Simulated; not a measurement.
Consider SiO2 (P2_1).

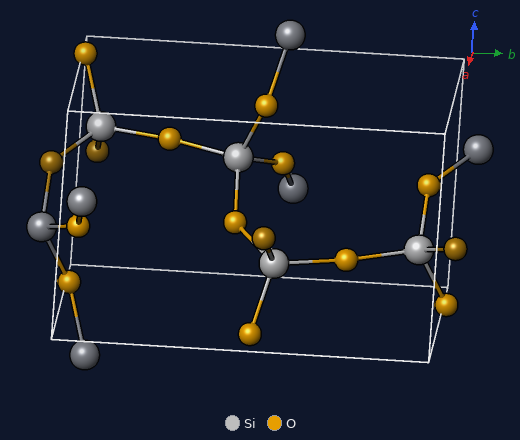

The structure (silicon light grey, oxygen orange). Some periodic images of atoms are drawn too.

```
Si O
1.0
     4.93078    0.00000    0.00000
     0.00000    8.17971    0.00000
    -2.37805    0.00000    4.40403
Si O
4 8
Direct
  0.58146 0.93778 0.34949
  0.74575 0.56366 0.30622
  0.41854 0.43778 0.65051
  0.25425 0.06366 0.69378
  0.45118 0.94627 0.59022
  0.65078 0.75069 0.30944
  0.10911 0.54542 0.53410
  0.67750 0.51129 0.96944
  0.54882 0.44627 0.40978
  0.34922 0.25069 0.69056
  0.89089 0.04542 0.46590
  0.32250 0.01129 0.03056
```

The cell and positions are those that the Materials Project relaxed with its own functionals (PBE, PBE+U or r2SCAN), kept fixed. At the settings of the band run the largest force is still 0.10 eV/Å.

Gaps computed with an electronic-structure code without a self-energy: LDA 5.51 eV, r2SCAN 6.35 eV and PBE0 8.27 eV.

Question: What gap should G0W0 on LDA give (4×2×4 mesh, 974 empty bands, screening to 180 eV, PAW set soft_1 files)?

About 8.73 eV: on its mesh the run moves the gap from 5.51 eV by +3.22 eV. Among the scalar-relativistic levels given, PBE0 is nearest (−0.46 eV). Bands and cutoff are finite, so the gap is not at the basis limit. The miss can reach some tenths of an eV and take either sign; the mesh is an error of its own. The 4×2×4 mesh is coarse for this cell (its supercell is 16 Å along the shortest edge). The RPA ε∞ on it, from the LDA start, is 2.18; such meshes misread the long-range screening, most where the gap is narrow.

Wall times in the study that this comes from, which may hold more runs than are used here (SiO2, 12 atoms), all on 1 × NVIDIA H100 80GB HBM3 (shared by up to 6 runs) with 3 threads of AMD EPYC 7R13 (Zen 3), shared host:

| run | level | k-mesh | cutoff | empty bands | screening cutoff | frequencies | wall time |
| --- | --- | --- | --- | --- | --- | --- | --- |
| SCF and bands | LDA | 6×4×6 | 420 eV | – | – | – | 17 s |
| G0W0 | LDA | 4×2×4 | 420 eV | 974 | 180 eV | contour deformation | 2.4 min |
| SCF and bands | r2SCAN | 6×4×6 | 500 eV | – | – | – | 16 s |
| SCF and bands | PBE0 | 4×2×4 | 420 eV | – | – | – | 32 s |

[Paths, hosts, dates, memory and timing lines, banners, echoed tables and standing remarks are left out of the program output.]

[Logs are printed without paths, hosts, clocks, repeated set-up lines and the standing remarks that a program may print on its own settings, such as how far it seeks lower states.]

[Runs of the session that timed out or met a known fault of the program may be left out.]

[Cells called generated may have been cut or substituted from an entry of the Crystallography Open Database or the Materials Project.]

[Hosts, paths, dates, database ids (printed as entryN), source tags and the programs' standing remarks are cut or masked in the printed files.]
